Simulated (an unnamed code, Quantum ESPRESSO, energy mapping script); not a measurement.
## CrB2: J from the energies of magnetic orders

Aim: the exchange couplings of CrB2 from the energies of a few collinear orders, and the ordering temperature that they give.

Main program and level: Quantum ESPRESSO 7.5; PBEsol; plane waves, collinear spin, no spin–orbit coupling.

### Step 1. The structure

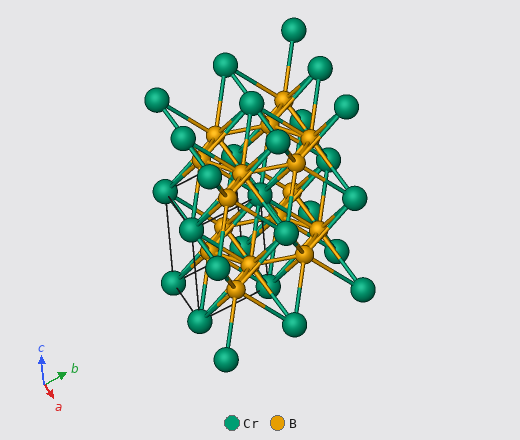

The starting structure, seen from a free direction (chromium teal, boron orange). 2×2×2 cells are drawn. Some periodic images of atoms are drawn too.

A plain semilocal functional is the cheapest rung. It tends to spread open shells too far. These runs use Quantum ESPRESSO.

### Step 2. Order 1: parallel, cell A of 6 atoms

Each cell gets its own parallel run on the same mesh, so that most of the mesh error cancels in the differences.

The potential files are GBRV's for PBEsol; pw.x takes the functional from them.

File pw.in:

```
&control
  calculation = 'scf'
  prefix = 'pw'
  outdir = './tmp/'
  pseudo_dir = './pseudo/'
  verbosity = 'low'
/
&system
  ibrav = 0
  nat = 6
  ntyp = 2
  ecutwfc = 45
  ecutrho = 360
  nbnd = 34
  occupations = 'smearing'
  smearing = 'fd'
  degauss = 0.00734986
  nspin = 2
  starting_magnetization(1) = 0.1786
/
&electrons
  conv_thr = 1.5e-08
  electron_maxstep = 120
  mixing_beta = 0.3
  mixing_mode = 'plain'
/
ATOMIC_SPECIES
  Cr 51.9961 Cr.upf
  B 10.8100 B.upf
CELL_PARAMETERS angstrom
  2.97000000 0.00000000 0.00000000
  1.48500000 -2.57209545 -3.07000000
  1.48500000 2.57209545 -3.07000000
ATOMIC_POSITIONS crystal
  Cr 0.00000000 0.00000000 0.00000000
  Cr 0.50000000 0.50000000 0.50000000
  B 0.25000000 0.41666667 0.08333333
  B 0.75000000 0.91666667 0.58333333
  B 0.75000000 0.58333333 0.91666667
  B 0.25000000 0.08333333 0.41666667
K_POINTS automatic
  14 14 14 0 0 0
```

Launch:

```sh
$ OMP_NUM_THREADS=1 mpirun -n 4 pw.x -nk 4 -in pw.in > pw.out
```

What it wrote:

```text
Program PWSCF v.7.5 starts
[...]
unit-cell volume          =     316.5254 (a.u.)^3
     number of atoms/cell      =            6
[...]
number of electrons       =        40.00
     number of Kohn-Sham states=           34
     kinetic-energy cutoff     =      45.0000  Ry
     charge density cutoff     =     360.0000  Ry
     scf convergence threshold =      1.5E-08
[...]
Exchange-correlation= SLA  PW   PSX  PSC
[...]
atomic species   magnetization
[...]
8 Sym. Ops., with inversion, found
[...]
number of k points=   428  Fermi-Dirac smearing, width (Ry)=  0.0073
[...]
iteration #  1     ecut=    45.00 Ry     beta= 0.30
[...]
total energy              =    -374.14628434 Ry
     estimated scf accuracy    <       7.86370229 Ry
     total magnetization       =     1.33 Bohr mag/cell
     absolute magnetization    =     1.49 Bohr mag/cell
     iteration #  2     ecut=    45.00 Ry     beta= 0.30
[...]
total energy              =    -375.73413970 Ry
     estimated scf accuracy    <       3.91566780 Ry
     total magnetization       =     3.09 Bohr mag/cell
     absolute magnetization    =     3.71 Bohr mag/cell
     iteration #  3     ecut=    45.00 Ry     beta= 0.30
[...]
total energy              =    -376.34864197 Ry
     estimated scf accuracy    <       0.09190044 Ry
     total magnetization       =     3.01 Bohr mag/cell
     absolute magnetization    =     3.23 Bohr mag/cell
     iteration #  4     ecut=    45.00 Ry     beta= 0.30
[...]
total energy              =    -376.37028586 Ry
     estimated scf accuracy    <       0.01119143 Ry
     total magnetization       =     3.02 Bohr mag/cell
     absolute magnetization    =     3.33 Bohr mag/cell
     iteration #  5     ecut=    45.00 Ry     beta= 0.30
[...]
total energy              =    -376.37154056 Ry
     estimated scf accuracy    <       0.00279313 Ry
     total magnetization       =     2.89 Bohr mag/cell
     absolute magnetization    =     3.19 Bohr mag/cell
     iteration #  6     ecut=    45.00 Ry     beta= 0.30
[...]
total energy              =    -376.37162884 Ry
     estimated scf accuracy    <       0.00506285 Ry
     total magnetization       =     2.80 Bohr mag/cell
     absolute magnetization    =     3.08 Bohr mag/cell
     iteration #  7     ecut=    45.00 Ry     beta= 0.30
[...]
total energy              =    -376.37209589 Ry
     estimated scf accuracy    <       0.00101824 Ry
     total magnetization       =     2.78 Bohr mag/cell
     absolute magnetization    =     3.06 Bohr mag/cell
     iteration #  8     ecut=    45.00 Ry     beta= 0.30
[...]
total energy              =    -376.37207119 Ry
     estimated scf accuracy    <       0.00102296 Ry
     total magnetization       =     2.72 Bohr mag/cell
     absolute magnetization    =     2.99 Bohr mag/cell
     iteration #  9     ecut=    45.00 Ry     beta= 0.30
[...]
total energy              =    -376.37251623 Ry
     estimated scf accuracy    <       0.00015458 Ry
     total magnetization       =     2.57 Bohr mag/cell
     absolute magnetization    =     2.80 Bohr mag/cell
     iteration # 10     ecut=    45.00 Ry     beta= 0.30
[...]
total energy              =    -376.37240285 Ry
     estimated scf accuracy    <       0.00014350 Ry
     total magnetization       =     2.53 Bohr mag/cell
     absolute magnetization    =     2.75 Bohr mag/cell
     iteration # 11     ecut=    45.00 Ry     beta= 0.30
[...]
total energy              =    -376.37264094 Ry
     estimated scf accuracy    <       0.00001912 Ry
     total magnetization       =     2.40 Bohr mag/cell
     absolute magnetization    =     2.58 Bohr mag/cell
     iteration # 12     ecut=    45.00 Ry     beta= 0.30
[...]
total energy              =    -376.37269771 Ry
     estimated scf accuracy    <       0.00001475 Ry
     total magnetization       =     2.33 Bohr mag/cell
     absolute magnetization    =     2.50 Bohr mag/cell
     iteration # 13     ecut=    45.00 Ry     beta= 0.30
[...]
total energy              =    -376.37270962 Ry
     estimated scf accuracy    <       0.00000017 Ry
     total magnetization       =     2.30 Bohr mag/cell
     absolute magnetization    =     2.46 Bohr mag/cell
     iteration # 14     ecut=    45.00 Ry     beta= 0.30
[...]
total energy              =    -376.37270977 Ry
     estimated scf accuracy    <       0.00000007 Ry
     total magnetization       =     2.30 Bohr mag/cell
     absolute magnetization    =     2.47 Bohr mag/cell
     iteration # 15     ecut=    45.00 Ry     beta= 0.30
[...]
total energy              =    -376.37270979 Ry
     estimated scf accuracy    <       0.00000002 Ry
     total magnetization       =     2.30 Bohr mag/cell
     absolute magnetization    =     2.47 Bohr mag/cell
     iteration # 16     ecut=    45.00 Ry     beta= 0.30
[...]
Magnetic moment per site  (integrated on atomic sphere of radius R)
     atom   1 (R=0.320)  charge= 11.8131  magn=  1.0910
     atom   2 (R=0.320)  charge= 11.8130  magn=  1.0909
     atom   3 (R=0.238)  charge=  1.3259  magn= -0.0120
     atom   4 (R=0.238)  charge=  1.3259  magn= -0.0120
     atom   5 (R=0.238)  charge=  1.3259  magn= -0.0120
     atom   6 (R=0.238)  charge=  1.3259  magn= -0.0120
     End of self-consistent calculation
     Number of k-points >= 100: set verbosity='high' to print the bands.
     the Fermi energy is    16.4158 ev
!    total energy              =    -376.37270984 Ry
     estimated scf accuracy    <          7.3E-09 Ry
     smearing contrib. (-TS)   =      -0.01058254 Ry
     internal energy E=F+TS    =    -376.36212730 Ry
     The total energy is F=E-TS. E is the sum of the following terms:
     one-electron contribution =    -138.72063986 Ry
     hartree contribution      =      91.71026079 Ry
     xc contribution           =     -56.61978029 Ry
     ewald contribution        =    -272.73196794 Ry
     total magnetization       =     2.30 Bohr mag/cell
     absolute magnetization    =     2.47 Bohr mag/cell
     convergence has been achieved in  16 iterations
=------------------------------------------------------------------------------=
   JOB DONE.
=------------------------------------------------------------------------------=
```

Elapsed: 4 min, on 4 MPI ranks of Arm Neoverse V2, shared host; peak memory 1.1 GiB; 16 min of CPU time.

Spin moment in the sphere by atom:

```csv
atom,spin moment in the sphere (μB)
Cr1,1.09
Cr2,1.09
B3,-0.01
B4,-0.01
B5,-0.01
B6,-0.01
```

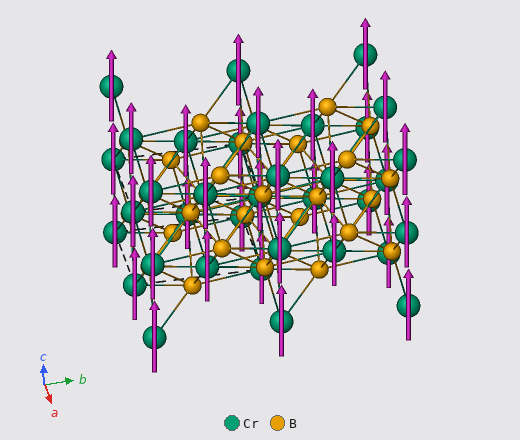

Spin moment in the sphere as arrows, the longest 1.09 μB. Up and down stand for the sign. Arrows give size and sign along the axis of quantisation, drawn up and down the page. 2×2×2 cells are drawn. Some periodic images of atoms are drawn too.

The run ends ferromagnetic.

### Step 3. Order 2: compensated +−, cell A of 6 atoms

This order reverses 4 of the 6 neighbours at 2.97 Å and 2 of the 2 neighbours at 3.07 Å, counted for an average magnetic atom.

Changes to pw.in since step 2:

```diff
@@ -10,6 +10,6 @@
   nat = 6
-  ntyp = 2
+  ntyp = 3
   ecutwfc = 45
   ecutrho = 360
-  nbnd = 34
+  nbnd = 31
   occupations = 'smearing'
@@ -19,2 +19,3 @@
   starting_magnetization(1) = 0.1786
+  starting_magnetization(2) = -0.1786
 /
@@ -27,3 +28,4 @@
 ATOMIC_SPECIES
-  Cr 51.9961 Cr.upf
+  Cr1 51.9961 Cr.upf
+  Cr2 51.9961 Cr.upf
   B 10.8100 B.upf
@@ -34,4 +36,4 @@
 ATOMIC_POSITIONS crystal
-  Cr 0.00000000 0.00000000 0.00000000
-  Cr 0.50000000 0.50000000 0.50000000
+  Cr1 0.00000000 0.00000000 0.00000000
+  Cr2 0.50000000 0.50000000 0.50000000
   B 0.25000000 0.41666667 0.08333333
```

What it wrote:

```text
[banner, memory and clock lines left out]
Program PWSCF v.7.5 starts
[...]
unit-cell volume          =     316.5254 (a.u.)^3
     number of atoms/cell      =            6
[...]
number of electrons       =        40.00
     number of Kohn-Sham states=           31
     kinetic-energy cutoff     =      45.0000  Ry
     charge density cutoff     =     360.0000  Ry
     scf convergence threshold =      1.5E-08
[...]
Exchange-correlation= SLA  PW   PSX  PSC
[...]
atomic species   magnetization
[...]
8 Sym. Ops., with inversion, found
[...]
number of k points=   428  Fermi-Dirac smearing, width (Ry)=  0.0073
[...]
iteration #  1     ecut=    45.00 Ry     beta= 0.30
[...]
total energy              =    -374.16045250 Ry
     estimated scf accuracy    <       7.83071955 Ry
     total magnetization       =     0.00 Bohr mag/cell
     absolute magnetization    =     1.60 Bohr mag/cell
     iteration #  2     ecut=    45.00 Ry     beta= 0.30
[...]
total energy              =    -375.74515810 Ry
     estimated scf accuracy    <       3.77807286 Ry
     total magnetization       =    -0.00 Bohr mag/cell
     absolute magnetization    =     3.44 Bohr mag/cell
     iteration #  3     ecut=    45.00 Ry     beta= 0.30
[...]
total energy              =    -376.34636107 Ry
     estimated scf accuracy    <       0.08285936 Ry
     total magnetization       =    -0.00 Bohr mag/cell
     absolute magnetization    =     3.30 Bohr mag/cell
[...]
total energy              =    -376.37112097 Ry
[...]
iteration # 14     ecut=    45.00 Ry     beta= 0.30
[...]
total energy              =    -376.37112156 Ry
     estimated scf accuracy    <       0.00000009 Ry
     total magnetization       =    -0.00 Bohr mag/cell
     absolute magnetization    =     2.75 Bohr mag/cell
     iteration # 15     ecut=    45.00 Ry     beta= 0.30
[...]
Magnetic moment per site  (integrated on atomic sphere of radius R)
     atom   1 (R=0.320)  charge= 11.8116  magn=  1.1842
     atom   2 (R=0.320)  charge= 11.8116  magn= -1.1843
     atom   3 (R=0.238)  charge=  1.3274  magn=  0.0000
     atom   4 (R=0.238)  charge=  1.3274  magn=  0.0000
     atom   5 (R=0.238)  charge=  1.3274  magn=  0.0000
     atom   6 (R=0.238)  charge=  1.3274  magn=  0.0000
     End of self-consistent calculation
     Number of k-points >= 100: set verbosity='high' to print the bands.
     the Fermi energy is    16.5288 ev
!    total energy              =    -376.37112199 Ry
     estimated scf accuracy    <          7.7E-09 Ry
     smearing contrib. (-TS)   =      -0.00977159 Ry
     internal energy E=F+TS    =    -376.36135040 Ry
     The total energy is F=E-TS. E is the sum of the following terms:
     one-electron contribution =    -138.69534146 Ry
     hartree contribution      =      91.69840198 Ry
     xc contribution           =     -56.63244298 Ry
     ewald contribution        =    -272.73196794 Ry
     total magnetization       =    -0.00 Bohr mag/cell
     absolute magnetization    =     2.75 Bohr mag/cell
     convergence has been achieved in  15 iterations
```

It took 3.5 min on 4 MPI ranks; peak memory 1 GiB; 14 min of CPU time.

Spin moment in the sphere by atom:

```csv
atom,spin moment in the sphere (μB)
Cr1,1.18
Cr2,-1.18
B3,0.00
B4,0.00
B5,0.00
B6,0.00
```

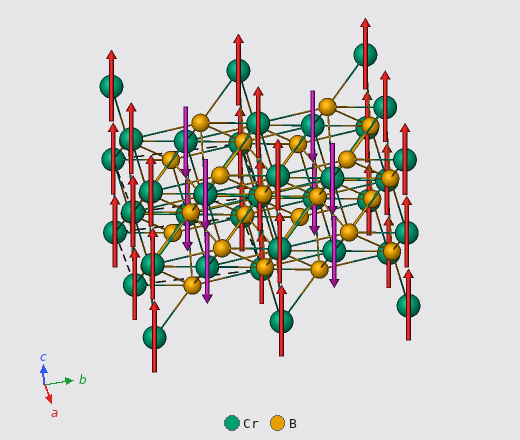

Spin moment in the sphere as arrows, the longest 1.18 μB. Up and down stand for the sign. Arrows give size and sign along the axis of quantisation, drawn up and down the page. The two directions have two colours. 2×2×2 cells are drawn. Some periodic images of atoms are drawn too.

The run ends antiferromagnetic, 8.04 meV a magnetic atom above the parallel order of its cell (energies taken at zero occupation width, not the printed F).

### Step 4. Order 3: parallel, cell B of 6 atoms

The parallel order again, as the reference for this cell.

This run holds the same structure in another cell (b 4.272 → 2.970 Å, c 4.272 → 6.140 Å, α 74.0 → 90.0°, β 69.7 → 90.0°, γ 69.7 → 120.0°).

File pw.in:

```
&control
  calculation = 'scf'
  prefix = 'pw'
  outdir = './tmp/'
  pseudo_dir = './pseudo/'
  verbosity = 'low'
/
&system
  ibrav = 0
  nat = 6
  ntyp = 2
  ecutwfc = 45
  ecutrho = 360
  nbnd = 34
  occupations = 'smearing'
  smearing = 'fd'
  degauss = 0.00734986
  nspin = 2
  starting_magnetization(1) = 0.1786
/
&electrons
  conv_thr = 1.5e-08
  electron_maxstep = 120
  mixing_beta = 0.3
  mixing_mode = 'plain'
/
ATOMIC_SPECIES
  Cr 51.9961 Cr.upf
  B 10.8100 B.upf
CELL_PARAMETERS angstrom
  2.97000000 0.00000000 0.00000000
  -1.48500000 2.57209545 0.00000000
  0.00000000 0.00000000 6.14000000
ATOMIC_POSITIONS crystal
  Cr 0.00000000 0.00000000 0.00000000
  Cr 0.00000000 0.00000000 0.50000000
  B 0.33333333 0.66666667 0.25000000
  B 0.33333333 0.66666667 0.75000000
  B 0.66666667 0.33333333 0.25000000
  B 0.66666667 0.33333333 0.75000000
K_POINTS automatic
  14 14 6 0 0 0
```

What it wrote:

```text
[banner, memory and clock lines left out]
Program PWSCF v.7.5 starts
[...]
unit-cell volume          =     316.5254 (a.u.)^3
     number of atoms/cell      =            6
[...]
number of electrons       =        40.00
     number of Kohn-Sham states=           34
     kinetic-energy cutoff     =      45.0000  Ry
     charge density cutoff     =     360.0000  Ry
[...]
internal energy E=F+TS    =    -376.36213497 Ry
     The total energy is F=E-TS. E is the sum of the following terms:
     one-electron contribution =    -138.72007415 Ry
     hartree contribution      =      91.70988822 Ry
     xc contribution           =     -56.61998109 Ry
     ewald contribution        =    -272.73196794 Ry
     total magnetization       =     2.31 Bohr mag/cell
     absolute magnetization    =     2.47 Bohr mag/cell
     convergence has been achieved in  17 iterations
[key lines of the parts left out:]
!    total energy              =    -376.37271251 Ry
the Fermi energy is    16.4151 ev
```

The job ended after 56 s (4 MPI ranks; peak memory 0.53 GiB).

The run ends ferromagnetic. For each magnetic atom its energy differs from the parallel run of the first cell by -0.04 meV, an error that one common reference would have brought in.

### Step 5. Run 4 (compensated +−; cell B, 6 atoms)

This order reverses 0 of the 6 neighbours at 2.97 Å and 2 of the 2 neighbours at 3.07 Å, counted for an average magnetic atom.

Changes to pw.in since step 4:

```diff
@@ -10,6 +10,6 @@
   nat = 6
-  ntyp = 2
+  ntyp = 3
   ecutwfc = 45
   ecutrho = 360
-  nbnd = 34
+  nbnd = 31
   occupations = 'smearing'
@@ -19,2 +19,3 @@
   starting_magnetization(1) = 0.1786
+  starting_magnetization(2) = -0.1786
 /
@@ -27,3 +28,4 @@
 ATOMIC_SPECIES
-  Cr 51.9961 Cr.upf
+  Cr1 51.9961 Cr.upf
+  Cr2 51.9961 Cr.upf
   B 10.8100 B.upf
@@ -34,4 +36,4 @@
 ATOMIC_POSITIONS crystal
-  Cr 0.00000000 0.00000000 0.00000000
-  Cr 0.00000000 0.00000000 0.50000000
+  Cr1 0.00000000 0.00000000 0.00000000
+  Cr2 0.00000000 0.00000000 0.50000000
   B 0.33333333 0.66666667 0.25000000
```

What it wrote:

```text
[banner, memory and clock lines left out]
Program PWSCF v.7.5 starts
[...]
unit-cell volume          =     316.5254 (a.u.)^3
     number of atoms/cell      =            6
[...]
number of electrons       =        40.00
     number of Kohn-Sham states=           31
     kinetic-energy cutoff     =      45.0000  Ry
     charge density cutoff     =     360.0000  Ry
[...]
internal energy E=F+TS    =    -376.35809372 Ry
     The total energy is F=E-TS. E is the sum of the following terms:
     one-electron contribution =    -138.69194997 Ry
     hartree contribution      =      91.70183867 Ry
     xc contribution           =     -56.63601449 Ry
     ewald contribution        =    -272.73196794 Ry
     total magnetization       =    -0.00 Bohr mag/cell
     absolute magnetization    =     2.88 Bohr mag/cell
     convergence has been achieved in  17 iterations
[key lines of the parts left out:]
!    total energy              =    -376.37056082 Ry
the Fermi energy is    16.4106 ev
```

The job ended after 52 s (4 MPI ranks; peak memory 0.53 GiB).

The run ends antiferromagnetic, 21.06 meV a magnetic atom above the parallel order of its cell (energies taken at zero occupation width, not the printed F).

(Continued in part 2 of 2.)

[Logs and program files are shortened in this print: banners, set-up blocks, solver, clock and traceback lines can be left out without a mark of their own.]

[Logs are printed without paths, hosts, clocks, repeated set-up lines and the standing remarks that a program may print on its own settings, such as how far it seeks lower states.]

[Hosts, paths, dates, database ids (printed as entryN), source tags and the programs' standing remarks are cut or masked in the printed files.]

[Where a cell is said to come from a database of computed structures, the database is the Materials Project.]
